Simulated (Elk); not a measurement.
# Second-order optical response of GaAs

Wanted: χ(2) of GaAs below and across the gap.

Program: Elk 11.2.3 (patched build). Level of theory: DFT, PBE, all-electron APW+lo, Dirac cores, scalar-relativistic bands, independent-particle optical response without local fields. Results are calculated unless marked as measured.

### 1. Starting point

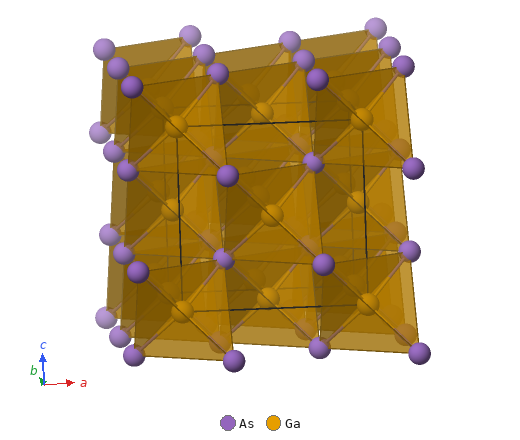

Start, viewed slightly off an axis; arsenic purple, gallium orange. 1×2×1 cells are drawn. This picture shows the conventional cell, with its axes. Some periodic images of atoms are drawn too.

### 2. Ground state

The self-consistent density comes first; it also tells whether there is a gap, which decides the occupations and the need for a Drude term.

This step: DFT, PBE, all-electron APW+lo, Dirac cores, scalar-relativistic bands, ground state (Elk 11.2.3 (patched build)).

The input, elk.in:

```
tasks
  0
  120

xctype
  20

nempty
  8

lorbcnd
  .true.

rgkmax
  7.0

swidth
  0.0018375

maxscl
  100

epsengy
  1e-05

sppath
  './'

avec
  0.0000000000 5.3419722954 5.3419722954
  5.3419722954 0.0000000000 5.3419722954
  5.3419722954 5.3419722954 0.0000000000

atoms
  2
  'As.in'
  1
  0.7500000000 0.7500000000 0.7500000000   0.000 0.000 0.000
  'Ga.in'
  1
  0.0000000000 0.0000000000 0.0000000000   0.000 0.000 0.000

ngridk
  8 8 8
```

Command:

```sh
OMP_NUM_THREADS=2 elk
```

Numbers of over 12 decimals in the logs are rounded to 6 here.

The log of the run:

```text
┌─────────────────────────┐
│ Elk code version 11.2.3 │
└─────────────────────────┘

All units are atomic (Hartree, Bohr, etc.)

┌─────────────────────────────────────────────────┐
│ Ground-state run starting from atomic densities │
└─────────────────────────────────────────────────┘

Lattice vectors :
   0.000000000       5.341972295       5.341972295
   5.341972295       0.000000000       5.341972295
   5.341972295       5.341972295       0.000000000

Reciprocal lattice vectors :
 -0.5880960214      0.5880960214      0.5880960214
[...]
species : 1 (As)
   atom 1                    :    31.27862593     (  0.2836728890E-03)
  species : 2 (Ga)
   atom 1                    :    29.48940514     (  0.1356637284E-02)
 total in muffin-tins        :    60.76803107
 total calculated charge     :    63.99831037
 total charge                :    64.00000000
 error                       :   0.1689630381E-02

┌──────────────────────────────┐
│ Self-consistent loop stopped │
└──────────────────────────────┘

Warning : core states of species 1 leak from the muffin-tin :   0.2836728890E-03

Warning : core states of species 2 leak from the muffin-tin :   0.1356637284E-02

Wrote STATE.OUT
[key lines of the parts left out:]
total energy                :     -4205.2360559175
```

It took 21 s on 2 threads of Arm Neoverse V1, shared host; peak memory 0.06 GiB; 40 s of CPU time.

Numbers from this step:

* total energy: -4205 Ha
* Fermi energy: 5.072 eV
* DOS at the Fermi level: 0.001575 states/eV/cell
* gap on the k-mesh: 0.5164 eV
* direct gap on the mesh: 0.5164 eV

There is a gap, 0.52 eV on this mesh (points off the mesh can give less).

### 3. Independent particles

With the density converged, the vertical transitions are summed over the zone.

This step: DFT, PBE, all-electron APW+lo, Dirac cores, scalar-relativistic bands, independent-particle optical response without local fields (Elk 11.2.3 (patched build)).

elk.in, as its differences from that of step 2:

```diff
@@ -1,4 +1,6 @@
 tasks
-  0
-  120
+  121
+
+optcomp
+  1 1
 
@@ -17,9 +19,7 @@
 swidth
-  0.0018375
+  0.0036749
 
-maxscl
-  100
-
-epsengy
-  1e-05
+wplot
+  400 100 0
+  0.0 0.55124
```

Command:

```sh
OMP_NUM_THREADS=2 elk
```

The log of the run:

```text
┌─────────────────────────────────┐
│ Elk code version 11.2.3 started │
└─────────────────────────────────┘

Info(readinput): the functional depends on the density's gradient
 muffin-tin radial points multiplied by    2.00000
 (not where nrmtscf is given)

┌────────────────────┐
│ Current task : 121 │
└────────────────────┘
Info(checkmt): changed muffin-tin radius of species 1 (As) from   2.4000 to   2.2881
Info(checkmt): changed muffin-tin radius of species 2 (Ga) from   2.4000 to   2.2881

Info(findsymcrys): atomic basis shift (lattice) :
  0.2500000000      0.2500000000      0.2500000000
See GEOMETRY.OUT for new atomic positions

Info(dielectric):
 dielectric tensor written to EPSILON_ij.OUT
 optical conductivity written to SIGMA_ij.OUT
 for components
  i = 1, j = 1

┌──────────────────┐
│ Elk code stopped │
└──────────────────┘
```

Wall time 1.1 s (2 threads); peak memory 0.03 GiB; 2.7 s of CPU time.

This step gave:

| Property | Result |
| --- | --- |
| electronic dielectric constant ε∞, mean over x, y and z (by symmetry where fewer were run) | 28.86 |

The Im ε, E ∥ x has structure finer than the step of the table below, so its rows give means over 1 eV, whole bins alone (the curve runs from 0 to 15.0 eV). Peaks (eV: height): 0.5: 36.9, 1.8: 18.1, 2.1: 34.3, 3.0: 16.3, 3.7: 25.0, 4.2: 35.9, 5.7: 21.3.

Sum at mesh points, not converged in k; values under the direct gap are tails of Lorentzian lines. Table of Im ε, E ∥ x by photon energy; means over each step:

```
photon energy (eV)  Im ε, E ∥ x
                 1         6.60
                 2         13.9
                 3         10.7
                 4         21.6
                 5         9.91
                 6         10.3
                 7         4.09
                 8         2.15
                 9         2.28
                10         1.20
                11        0.951
                12        0.570
                13        0.500
                14        0.341
```

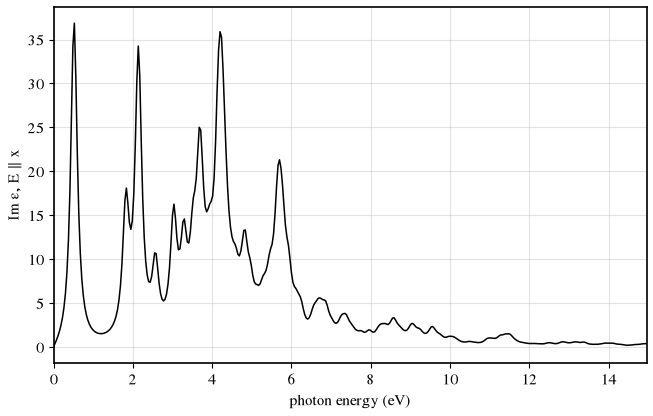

Im ε, E ∥ x, plotted against photon energy.

### 4. Second-harmonic generation with scissors of 1 eV

The second-order response, which needs sums over three bands.

This step: DFT, PBE, all-electron APW+lo, Dirac cores, scalar-relativistic bands, independent-particle second-harmonic generation (Elk 11.2.3 (patched build)).

elk.in, as its differences from that of step 3:

```diff
@@ -1,6 +1,6 @@
 tasks
-  121
+  125
 
 optcomp
-  1 1
+  1 2 3
 
@@ -22,4 +22,7 @@
 wplot
-  400 100 0
-  0.0 0.55124
+  240 100 0
+  0.0 0.2205
+
+scissor
+  0.036749
```

Command:

```sh
OMP_NUM_THREADS=2 elk
```

The log of the run:

```text
┌─────────────────────────────────┐
│ Elk code version 11.2.3 started │
└─────────────────────────────────┘

Info(readinput): the functional depends on the density's gradient
 muffin-tin radial points multiplied by    2.00000
 (not where nrmtscf is given)

┌────────────────────┐
│ Current task : 125 │
└────────────────────┘
Info(checkmt): changed muffin-tin radius of species 1 (As) from   2.4000 to   2.2881
Info(checkmt): changed muffin-tin radius of species 2 (Ga) from   2.4000 to   2.2881

Info(findsymcrys): atomic basis shift (lattice) :
  0.2500000000      0.2500000000      0.2500000000
See GEOMETRY.OUT for new atomic positions

Info(nonlinopt):
 Following the convention in Phys. Rev. B 48, 11705 (1993) and
 Phys. Rev. B 53, 10751 (1996), the second-order response
 functions χ_II(-2ω;ω,ω), η_II(-2ω;ω,ω) and i/2ω σ_II(-2ω;ω,ω)
 were written to the files CHI_II_2WWW_abc.OUT,
 ETA_II_2WWW_abc.OUT and SIGMA_II_2WWW_abc.OUT, respectively

 The total second-order response function χ(-2ω;ω,ω) was
 written to the file CHI_2WWW_abc.OUT

 This was done for Cartesian components :
  a = 1, b = 2, c = 3

┌──────────────────┐
│ Elk code stopped │
└──────────────────┘
```

It took 1.2 s on 2 threads; peak memory 0.03 GiB.

Numbers from this step:

```
largest chi(2) component at low energy : 256.8 pm/V
largest chi(2) at a resonance          : 849.4 pm/V
```

Sum at mesh points, not converged in k. |χ(2)(−2ω;ω,ω)|, xyz against pump photon energy:

```
pump photon energy (eV)  |χ(2)(−2ω;ω,ω)|, xyz (pm/V)
                   0.25                          282
                   0.50                          406
                   0.75                          849
                   1.00                          218
                   1.25                         96.3
                   1.50                          163
                   1.75                          253
                   2.00                          353
                   2.25                          317
                   2.50                          597
                   2.75                          575
                   3.00                          582
                   3.25                          423
                   3.50                         76.3
                   3.75                          166
                   4.00                          104
                   4.25                         86.6
                   4.50                         74.5
                   4.75                          125
                   5.00                          155
                   5.25                         84.8
                   5.50                         35.8
                   5.75                         28.8
```

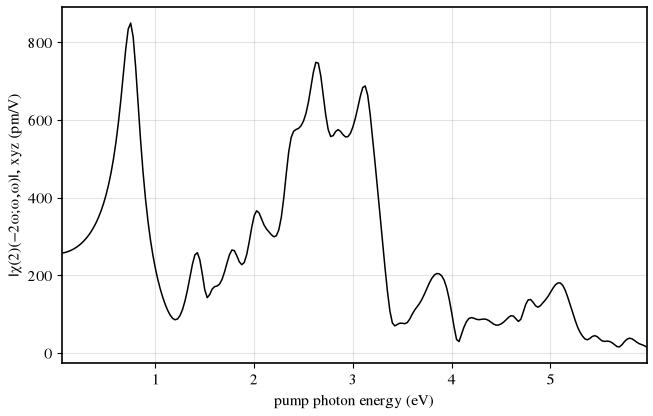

|χ(2)(−2ω;ω,ω)|, xyz against pump photon energy.

### 5. What came out

| Item | Value |
| --- | --- |
| electronic dielectric constant ε∞, mean over x, y and z (by symmetry where fewer were run) (independent particles) | 28.9 |
| largest chi(2) component at low energy (second-harmonic generation with scissors of 1 eV, xyz) | 257 pm/V |

What this shows: The largest component at low energy is 257 pm/V with a scissors shift of 1 eV; the highest resonance of the components run reaches 849 pm/V on the program's fine grid, a height that hangs on mesh and broadening. Excitons and phonon-assisted transitions are missing, and so are local fields; PBE gaps are as a rule too small, which pulls the onset down and ε∞ up. In the base run the sum runs over mesh points 0.24 Å⁻¹ apart with no interpolation, so peaks are partly noise of the mesh; over so small a direct gap single mesh points weigh heavily, so ε∞, n and their changes from run to run can be far off. These are independent-particle sums without local fields or excitons; the scissors shift is typed, and χ(2) falls as the gap grows. Second-order sums converge slowly in k, and this mesh is coarse, so single components can be off by a large factor. Besides steps told in other documents, this task had 1 step that the program refused or didn't finish; those not told in a step above aren't shown.

[Machine, clock and banner lines and Python warnings are left out of the logs.]

[Logs are printed without paths, hosts, clocks, repeated set-up lines and the standing remarks that a program may print on its own settings, such as how far it seeks lower states.]

[Hosts, paths, dates, database ids (printed as entryN), source tags and the programs' standing remarks are cut or masked in the printed files.]
